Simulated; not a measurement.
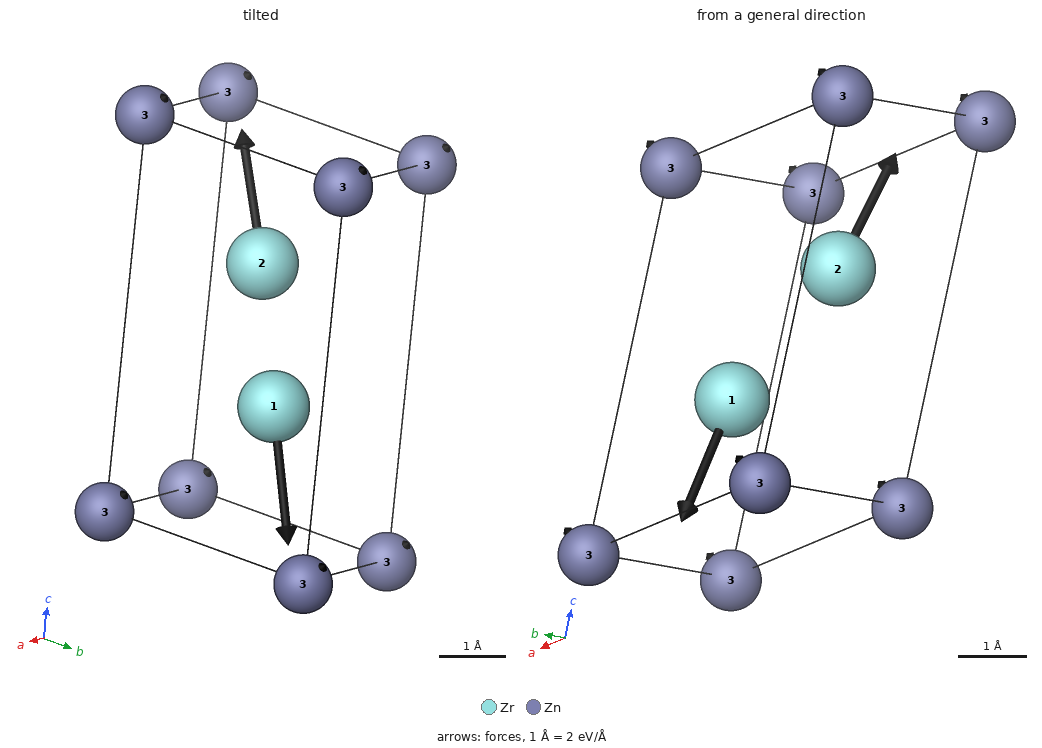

An orthographic spheres-only view of the structure, slightly off an axis and from a general direction. The edges of the cell (the run's own, in a reduced setting) are marked. The arrows are the computed forces on the atoms.

System: Zr$_{2}$Zn. All computed values are from the program, DFT PBE, scalar-relativistic, plane waves, PAW. Settings: 420 eV cutoff, k-points about 0.16 Å⁻¹ apart, Gaussian smearing of 0.1 eV, no spin polarisation.

> Would an optimiser stop at this geometry?

No. The atoms still feel forces of up to about 3.4 eV/Å, far above a usual threshold of 0.01 to 0.03 eV/Å.

The initial geometry was a structure listed in the Materials Project. The cell was then strained or its atoms displaced on purpose. It went into a calculation with the program.

The PBE single point behind this (3 atoms in its input) needed 3.1 min of wall time on one thread (processor not recorded). The program was a development build.
